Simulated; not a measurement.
# AlO (sextet): correlated methods under varied settings

Aim: run AlO (sextet) at one geometry under a spread of methods and options, and see what each costs and gives.

Computed with an electronic-structure code, Gaussian basis. Level: the settings change from run to run.

24 further runs of the same task are left out: 8 for a known fault of the program, 7 that didn't finish, 9 set aside as unsound or not needed.

**1. The system**

The geometry is a PBE0/def2-TZVP stationary point (not a proven minimum) of the parent state, kept for this charge and spin.

2 atoms, charge 0, spin multiplicity 6.

Atoms are counted from 1 here; the program's logs count them from 0.

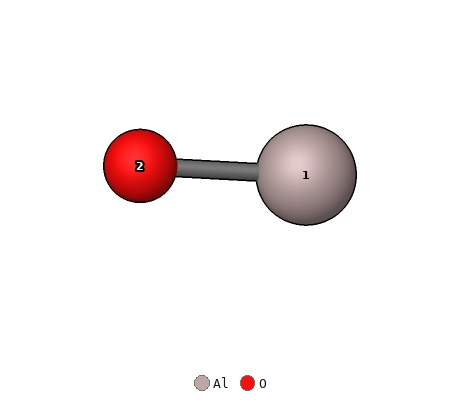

The geometry (aluminium light grey, oxygen red); atoms are numbered from 1 in the order of the file.

**2. BCCD(T)/6-31G***

File in.yaml:

```yaml
crystal:
  periodic: [false, false, false]
  atoms:
    - {symbol: Al, position_ang: [0.000000, 0.000000, 0.000000]}
    - {symbol: O, position_ang: [0.000000, 0.000000, 1.784100]}
basis:
  gaussian: {orbitals: "6-31G*"}
magnetization: {spin_polarized: true, initial_magnetization: 5}
hamiltonian: {xc: {name: PBE0}}
correlation: {method: bccd_t, electrons: outside_noble_gas}
scf: {omitted_lower_state_checks: [cluster_reference]}
```

Run with:

```bash
$ dft run in.yaml --threads 1 --pin off --events-out ev --progress --plain --max-ram 2393MiB
```

Log, shortened:

```text
Functional definition: PBE0
  name "PBE0"
  cite "Adamo & Barone, J. Chem. Phys. 110, 6158 (1999) doi:10.1063/1.478522"
  cite "Perdew, Burke & Ernzerhof, Phys. Rev. Lett. 77, 3865 (1996) doi:10.1103/PhysRevLett.77.3865"
  parent pbe
[...]
290 factors; integrals over basis functions are off by at most 9.1e-4 eV
[...]
mean field -8628.08930882 eV, -317.0764337703 hartree, gradient 1.5e-6 eV, S^2 8.753143; 2 other end points of the search recorded, 0 dependent functions left out
6 core orbitals not correlated: weight in the atoms' cores, before any rotation towards them, 1.000 or more for the frozen orbitals, at most 0.000 for the correlated occupied ones
reference -8612.92305638 eV, -316.5190842731 hartree; 7, 2 occupied and 21, 26 virtual orbitals, 290 factors
second order -3.00158722 eV of doubles, -0.08642373 eV of singles
cycle   1  -3.44111924 eV  change   -3.5e-1 eV  update   3.9e-2
[...]
cycle  11  -3.57132010 eV  change   -4.8e-6 eV  update   9.9e-6
perturbative correction -0.04842033 eV, -0.0017794145 hartree
Total energy: -8616.54279681 eV, -316.6521072804 hartree
Checks for a lower state left out: cluster_reference
```

Run time: 8 s. Hardware: 1 thread of Intel Xeon at 2.50GHz, shared host.

From the report: ⟨S²⟩ of the determinant 8.753 (pure sextet: 8.75); correlation -3.6197 eV; largest double amplitude 0.04.

**3. BCCD(T) on UHF/cc-pVDZ**

File in.yaml:

```yaml
crystal:
  periodic: [false, false, false]
  atoms:
    - {symbol: Al, position_ang: [0.000000, 0.000000, 0.000000]}
    - {symbol: O, position_ang: [0.000000, 0.000000, 1.784100]}
basis:
  gaussian: {orbitals: cc-pVDZ}
magnetization: {spin_polarized: true, initial_magnetization: 5}
correlation: {method: bccd_t, electrons: all, diis_vectors: 12}
accuracy: high
scf: {lower_state_search: light}
output: {forces: true}
```

Same command.

Log, shortened:

```text
Functional definition: HF
  name "HF"
  cite "Fock, Z. Phys. 61, 126 (1930) doi:10.1007/BF01340294"
  parent pbe
[...]
590 factors; integrals over basis functions are off by at most 2.8e-9 eV
[...]
mean field -8613.58718323 eV, -316.5434904847 hartree, gradient 2.4e-8 eV, S^2 8.756979; 7 other end points of the search recorded, 0 dependent functions left out
determinant -8613.58718323 eV, -316.5434904847 hartree, with singles and doubles -8617.43740196 eV, -316.6849834131 hartree
determinant -8612.23874388 eV, -316.4939362526 hartree, with singles and doubles -8616.05662356 eV, -316.6342407428 hartree
determinant -8611.31867985 eV, -316.4601245229 hartree, with singles and doubles -8615.26485750 eV, -316.6051438768 hartree
reference -8613.58718323 eV, -316.5434904847 hartree; 13, 8 occupied and 19, 24 virtual orbitals, 590 factors
second order -3.29412117 eV of doubles, -0.00000000 eV of singles
cycle   1  -3.84777435 eV  change    2.4e-3 eV  update   2.3e-3
[...]
cycle  18  -3.84758843 eV  change  -4.8e-10 eV  update   1.7e-9
perturbative correction -0.05019407 eV, -0.0018445980 hartree
[...]
Total energy: -8617.48496573 eV, -316.6867313496 hartree
Atom 0 at     0.000000     0.000000     0.000000 Å, force    -0.000000     0.000000    -6.427429 eV/Å
Atom 1 at     0.000000     0.000000     1.784100 Å, force     0.000000    -0.000000     6.427429 eV/Å
Dipole moment:     0.000000     0.000000     0.542593 e Å
```

Run time: 37 s. Hardware: 1 thread of Intel Xeon at 2.50GHz, shared host.

From the report: ⟨S²⟩ of the determinant 8.757 (pure sextet: 8.75); correlation -3.8978 eV; largest double amplitude 0.07.

**4. CASSCF(9,8)/6-31++G****

File in.yaml:

```yaml
crystal:
  periodic: [false, false, false]
  atoms:
    - {symbol: Al, position_ang: [0.000000, 0.000000, 0.000000]}
    - {symbol: O, position_ang: [0.000000, 0.000000, 1.784100]}
basis:
  gaussian: {orbitals: "6-31++G**"}
magnetization: {spin_polarized: false, initial_magnetization: 5}
correlation: {active_space: {window: {electrons: 9, orbitals: 8}}}
```

Launched as before.

Log:

```text
Functional definition: HF
  name "HF"
  cite "Fock, Z. Phys. 61, 126 (1930) doi:10.1007/BF01340294"
  parent pbe
  exchange = exact_x
  correlation = 0
346 factors; integrals over basis functions are off by at most 7.2e-4 eV
mean field evaluation 1: about -8608.9565 eV, gradient 2.2e1 eV
mean field evaluation 2: about -8608.9869 eV, gradient 2.2e1 eV
mean field evaluation 4: about -8612.9615 eV, gradient 2.7e0 eV
mean field evaluation 8: about -8613.0061 eV, gradient 1.6e-1 eV
mean field evaluation 16: about -8612.2893 eV, gradient 3.5e0 eV
mean field evaluation 32: about -8611.6372 eV, gradient 2.1e-1 eV
mean field -8613.00659507 eV, -316.5221542631 hartree, gradient 1.2e-6 eV, S^2 8.750000; 7 other end points of the search recorded, 0 dependent functions left out
reference -8613.00659507 eV, -316.5221542631 hartree; 13, 8 occupied and 29, 34 virtual orbitals, 346 factors
state -8613.42624114 eV, -316.5375759719 hartree
Total energy: -8613.42624114 eV, -316.5375759719 hartree
```

Run time: 4.7 s. Hardware: 1 thread of Intel Xeon at 2.50GHz, shared host.

From the report: 224 determinants; active occupations 2.00, 1.99, 1.00, 1.00, 1.00, 1.00, 1.00, 0.01.

**5. CCSDT(Q)/6-31G***

File in.yaml:

```yaml
crystal:
  periodic: [false, false, false]
  atoms:
    - {symbol: Al, position_ang: [0.000000, 0.000000, 0.000000]}
    - {symbol: O, position_ang: [0.000000, 0.000000, 1.784100]}
basis:
  gaussian: {orbitals: "6-31G*"}
magnetization: {spin_polarized: false, initial_magnetization: 5}
hamiltonian: {xc: {name: B3LYP}}
correlation: {method: ccsdt_q, electrons: outside_noble_gas}
accuracy: high
scf: {lower_state_search: full}
```

The command is unchanged.

Log, shortened:

```text
Functional definition: B3LYP
  name "B3LYP"
  cite "Stephens, Devlin, Chabalowski & Frisch, J. Phys. Chem. 98, 11623 (1994) doi:10.1021/j100096a001"
  cite "Becke, Phys. Rev. A 38, 3098 (1988) doi:10.1103/PhysRevA.38.3098"
  cite "Lee, Yang & Parr, Phys. Rev. B 37, 785 (1988) doi:10.1103/PhysRevB.37.785"
  cite "Vosko, Wilk & Nusair, Can. J. Phys. 58, 1200 (1980) doi:10.1139/p80-159"
[...]
553 factors; integrals over basis functions are off by at most 3.1e-9 eV
[...]
mean field -8633.36623355 eV, -317.2703571773 hartree, gradient 1.3e-8 eV, S^2 8.750000; 7 other end points of the search recorded, 0 dependent functions left out
[...]
6 core orbitals not correlated: weight in the atoms' cores, before any rotation towards them, 1.000 or more for the frozen orbitals, at most 0.000 for the correlated occupied ones
reference -8612.73466408 eV, -316.5121609837 hartree; 7, 2 occupied and 21, 26 virtual orbitals, 553 factors
second order -3.03547478 eV of doubles, -0.20500356 eV of singles
cycle   1  -3.60969576 eV  change   -3.7e-1 eV  update   4.2e-2
[...]
cycle  31  -3.79575849 eV  change  -1.3e-10 eV  update  8.9e-10
perturbative correction -0.00149762 eV, -0.0000550364 hartree
Total energy: -8616.53192018 eV, -316.6517075716 hartree
```

Wall time 42 s (1 thread of Intel Xeon at 2.50GHz, shared host).

From the report: correlation -3.7973 eV; T1 0.016; largest double amplitude 0.04. The orbitals are Kohn-Sham ones, so correlation energy and T1 don't compare with those on Hartree-Fock orbitals.

**6. NEVPT2(9,8)/6-31++G****

File in.yaml:

```yaml
crystal:
  periodic: [false, false, false]
  atoms:
    - {symbol: Al, position_ang: [0.000000, 0.000000, 0.000000]}
    - {symbol: O, position_ang: [0.000000, 0.000000, 1.784100]}
basis:
  gaussian: {orbitals: "6-31++G**"}
magnetization: {spin_polarized: false, initial_magnetization: 5}
correlation: {method: sc_nevpt2, electrons: outside_noble_gas, active_space: {window: {electrons: 9, orbitals: 8}, states: [{multiplicity: 6, weights: [1, 0.5, 0.5, 1]}, {multiplicity: 8, weights: [1]}], root: 2}}
```

The command is unchanged.

Log, shortened:

```text
Functional definition: HF
  name "HF"
  cite "Fock, Z. Phys. 61, 126 (1930) doi:10.1007/BF01340294"
  parent pbe
[...]
606 factors; integrals over basis functions are off by at most 1.3e-7 eV
[...]
mean field -8613.00663217 eV, -316.5221556268 hartree, gradient 2.6e-6 eV, S^2 8.750000; 7 other end points of the search recorded, 0 dependent functions left out
reference -8613.00663217 eV, -316.5221556268 hartree; 13, 8 occupied and 29, 34 virtual orbitals, 606 factors
state -8612.89359031 eV, -316.5180014150 hartree
state -8611.32323396 eV, -316.4602918833 hartree
state -8611.31195908 eV, -316.4598775393 hartree
state -8610.57638989 eV, -316.4328458700 hartree
state -8612.89359031 eV, -316.5180014150 hartree; corrected -8615.85647526 eV, -316.6268854285 hartree
state -8611.32323396 eV, -316.4602918833 hartree; corrected -8614.40277735 eV, -316.5734630156 hartree
state -8611.31195908 eV, -316.4598775393 hartree; corrected -8614.39992187 eV, -316.5733580786 hartree
state -8610.57638989 eV, -316.4328458700 hartree; corrected -8613.79620313 eV, -316.5511718243 hartree
state -8599.68442379 eV, -316.0325734989 hartree
state -8599.68442379 eV, -316.0325734989 hartree; corrected -8603.15897401 eV, -316.1602608641 hartree
Total energy: -8614.39992187 eV, -316.5733580786 hartree
```

It took 9 s on 1 thread of Intel Xeon at 2.50GHz, shared host.

From the report: 64 determinants; active occupations (of the averaged states) 2.00, 1.50, 1.13, 1.12, 1.00, 1.00, 0.75, 0.50.

**7. CASSCF(5,6)/cc-pVDZ**

File in.yaml:

```yaml
crystal:
  periodic: [false, false, false]
  atoms:
    - {symbol: Al, position_ang: [0.000000, 0.000000, 0.000000]}
    - {symbol: O, position_ang: [0.000000, 0.000000, 1.784100]}
basis:
  gaussian: {orbitals: cc-pVDZ}
magnetization: {spin_polarized: false, initial_magnetization: 5}
correlation: {active_space: {window: {electrons: 5, orbitals: 6}, states: [{multiplicity: 6, weights: [1, 0.5]}], root: 0}}
```

Same command.

Log:

```text
Functional definition: HF
  name "HF"
  cite "Fock, Z. Phys. 61, 126 (1930) doi:10.1007/BF01340294"
  parent pbe
  exchange = exact_x
  correlation = 0
543 factors; integrals over basis functions are off by at most 1.8e-7 eV
mean field evaluation 1: about -8610.2092 eV, gradient 2.2e1 eV
mean field evaluation 2: about -8610.2524 eV, gradient 2.2e1 eV
mean field evaluation 4: about -8613.3660 eV, gradient 2.2e0 eV
mean field evaluation 8: about -8613.4245 eV, gradient 1.1e-1 eV
mean field evaluation 16: about -8613.3142 eV, gradient 1.6e0 eV
mean field evaluation 32: about -8612.0977 eV, gradient 1.3e-3 eV
mean field -8613.42458380 eV, -316.5375150657 hartree, gradient 5.7e-6 eV, S^2 8.750000; 7 other end points of the search recorded, 0 dependent functions left out
reference -8613.42458380 eV, -316.5375150657 hartree; 13, 8 occupied and 19, 24 virtual orbitals, 543 factors
state -8613.40886536 eV, -316.5369374236 hartree
state -8611.08522217 eV, -316.4515451116 hartree
Total energy: -8613.40886536 eV, -316.5369374236 hartree
```

It took 4.1 s on 1 thread of Intel Xeon at 2.50GHz, shared host.

From the report: 6 determinants; active occupations (of the averaged states) 1.00, 1.00, 1.00, 1.00, 0.67, 0.33.

**8. BCCD on ROHF/6-31G***

File in.yaml:

```yaml
crystal:
  periodic: [false, false, false]
  atoms:
    - {symbol: Al, position_ang: [0.000000, 0.000000, 0.000000]}
    - {symbol: O, position_ang: [0.000000, 0.000000, 1.784100]}
basis:
  gaussian: {orbitals: "6-31G*"}
magnetization: {spin_polarized: false, initial_magnetization: 5}
correlation: {method: bccd, electrons: all, diis_vectors: 2}
scf: {lower_state_search: off}
```

Same command.

Log, shortened:

```text
Functional definition: HF
  name "HF"
  cite "Fock, Z. Phys. 61, 126 (1930) doi:10.1007/BF01340294"
  parent pbe
[...]
290 factors; integrals over basis functions are off by at most 9.1e-4 eV
[...]
mean field -8612.92961809 eV, -316.5193254115 hartree, gradient 4.7e-6 eV, S^2 8.750000; 0 other end points of the search recorded, 0 dependent functions left out
reference -8612.92961809 eV, -316.5193254115 hartree; 13, 8 occupied and 21, 26 virtual orbitals, 290 factors
second order -3.24397778 eV of doubles, -0.11271538 eV of singles
cycle   1  -3.76499612 eV  change   -4.1e-1 eV  update   4.1e-2
[...]
cycle  13  -3.89724785 eV  change    1.5e-5 eV  update   1.9e-5
Total energy: -8616.82686594 eV, -316.6625466282 hartree
Checks for a lower state left out: stability, starts, cluster_reference, orbital_swaps, neighbouring_geometries, increment
```

Wall time 3.3 s (1 thread of Intel Xeon at 2.50GHz, shared host).

From the report: correlation -3.8972 eV; largest double amplitude 0.04.

**9. MP2 on UHF/aug-cc-pVDZ**

File in.yaml:

```yaml
crystal:
  periodic: [false, false, false]
  atoms:
    - {symbol: Al, position_ang: [0.000000, 0.000000, 0.000000]}
    - {symbol: O, position_ang: [0.000000, 0.000000, 1.784100]}
basis:
  gaussian: {orbitals: aug-cc-pVDZ, point_charges: [{charge: -0.50, position_ang: [2.954, -0.069, -0.521]}]}
magnetization: {spin_polarized: true, initial_magnetization: 5}
correlation: {method: mp2, electrons: valence}
scf: {lower_state_search: off}
output: {forces: true}
```

Same command.

Log, shortened:

```text
Functional definition: HF
  name "HF"
  cite "Fock, Z. Phys. 61, 126 (1930) doi:10.1007/BF01340294"
  parent pbe
[...]
492 factors; integrals over basis functions are off by at most 7.9e-4 eV
[...]
mean field -8613.77834704 eV, -316.5505156250 hartree, gradient 5.4e-6 eV, S^2 8.758141; 0 other end points of the search recorded, 0 dependent functions left out
6 core orbitals not correlated: weight in the atoms' cores, before any rotation towards them, 1.000 or more for the frozen orbitals, at most 0.000 for the correlated occupied ones
reference -8613.77834704 eV, -316.5505156250 hartree; 7, 2 occupied and 37, 42 virtual orbitals, 492 factors
second order -3.30883467 eV of doubles, -0.00000000 eV of singles
[...]
Total energy: -8617.08718171 eV, -316.6721130565 hartree
Atom 0 at     0.000000     0.000000     0.000000 Å, force    -0.045636     0.001066    -5.974764 eV/Å
Atom 1 at     0.000000     0.000000     1.784100 Å, force     0.135081    -0.003155     5.877405 eV/Å
Dipole moment:     0.523017    -0.012217     0.507547 e Å
Checks for a lower state left out: starts, cluster_reference, orbital_swaps, neighbouring_geometries, increment
```

Run time: 3.7 s. Hardware: 1 thread of Intel Xeon at 2.50GHz, shared host.

From the report: ⟨S²⟩ of the determinant 8.758 (pure sextet: 8.75).

**10. CASSCF(5,6)/def2-SVPD**

File in.yaml:

```yaml
crystal:
  periodic: [false, false, false]
  atoms:
    - {symbol: Al, position_ang: [0.000000, 0.000000, 0.000000]}
    - {symbol: O, position_ang: [0.000000, 0.000000, 1.784100]}
basis:
  gaussian: {orbitals: def2-SVPD}
magnetization: {spin_polarized: false, initial_magnetization: 5}
correlation: {active_space: {window: {electrons: 5, orbitals: 6}}}
```

Same command.

Log:

```text
Functional definition: HF
  name "HF"
  cite "Fock, Z. Phys. 61, 126 (1930) doi:10.1007/BF01340294"
  parent pbe
  exchange = exact_x
  correlation = 0
433 factors; integrals over basis functions are off by at most 8.5e-4 eV
mean field evaluation 1: about -8606.4508 eV, gradient 2.1e1 eV
mean field evaluation 2: about -8606.4548 eV, gradient 2.1e1 eV
mean field evaluation 4: about -8609.4516 eV, gradient 2.0e0 eV
mean field evaluation 8: about -8609.4799 eV, gradient 6.7e-4 eV
mean field evaluation 16: about -8609.3670 eV, gradient 1.6e0 eV
mean field evaluation 32: about -8608.1321 eV, gradient 9.1e-5 eV
mean field -8609.47987947 eV, -316.3925498553 hartree, gradient 1.6e-6 eV, S^2 8.750000; 5 other end points of the search recorded, 0 dependent functions left out
reference -8609.47987947 eV, -316.3925498553 hartree; 13, 8 occupied and 34, 39 virtual orbitals, 433 factors
state -8609.47987947 eV, -316.3925498553 hartree
Total energy: -8609.47987947 eV, -316.3925498553 hartree
```

Run time: 3.8 s. Hardware: 1 thread of Intel Xeon at 2.50GHz, shared host.

From the report: 6 determinants; active occupations 1.00, 1.00, 1.00, 1.00, 1.00, 0.00. With so small a space the active step adds no correlation: the energy is the mean field's.

**11. All runs side by side**

```
                                               level         correlated  functions  energy (eV)   time
                   BCCD(T)/6-31G* (on PBE0 orbitals)  outside noble gas         34   -8616.5428    8 s
                              BCCD(T) on UHF/cc-pVDZ                all         32   -8617.4850   37 s
                               CASSCF(9,8)/6-31++G**                            42   -8613.4262  4.7 s
                 CCSDT(Q)/6-31G* (on B3LYP orbitals)  outside noble gas         34   -8616.5319   42 s
NEVPT2(9,8)/6-31++G** (excited root 2 of an average)  outside noble gas         42   -8614.3999    9 s
     CASSCF(5,6)/cc-pVDZ (lowest root of an average)                            32   -8613.4089  4.1 s
                                 BCCD on ROHF/6-31G*                all         34   -8616.8269  3.3 s
      MP2 on UHF/aug-cc-pVDZ (beside a point charge)            valence         50   -8617.0872  3.7 s
                               CASSCF(5,6)/def2-SVPD                            47   -8609.4799  3.8 s
```

**12. Results**

| quantity | value |
| --- | --- |
| runs | 9 |
| quickest | BCCD on ROHF/6-31G*, 3.3 s |
| slowest | CCSDT(Q)/6-31G* (on B3LYP orbitals), 42 s |

**Reading.** Total energies in different bases, with other cores or another treatment of relativity can't be set against each other. CCSDT(Q)/6-31G* (on B3LYP orbitals) took 13 times as long as BCCD on ROHF/6-31G*; the jobs differ in more than the method.
